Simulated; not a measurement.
# NaCl: thermal expansion from first principles

NaCl in the cubic space group Fm3̄m, a = 5.464 Å. Computed with LDA phonons from the program in the quasi-harmonic approximation.

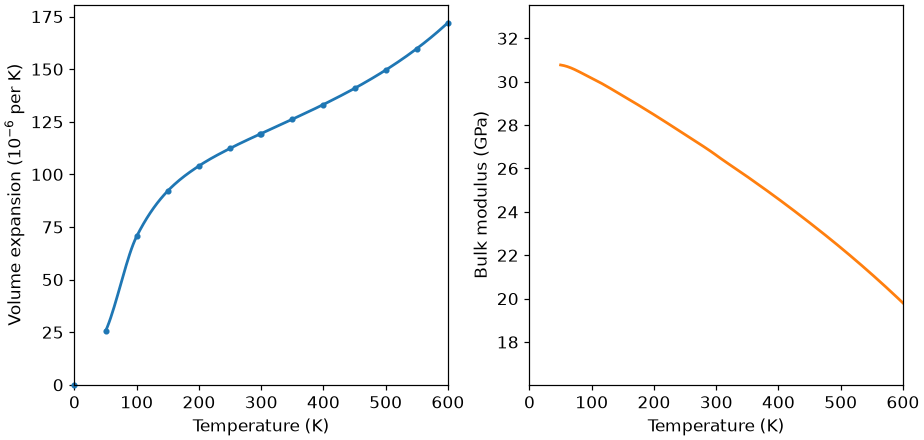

At 300 K the volume grows by 119.4 × 10⁻⁶ per kelvin, which is 39.8 × 10⁻⁶ for a length. The bulk modulus falls from 31 GPa near 0 K to 20 GPa at 600 K. The quasi-harmonic approximation behind this lets the phonons depend on the volume and on nothing else, which fails near melting.

Run time: 3.1 min on 4 threads of AMD EPYC 9R45 (Zen 5), shared host (DFPT phonons and thermal expansion, LDA, NaCl, 2 atoms, k-mesh 8×8×8, cutoff 487.2 eV, q-mesh 4×4×4).
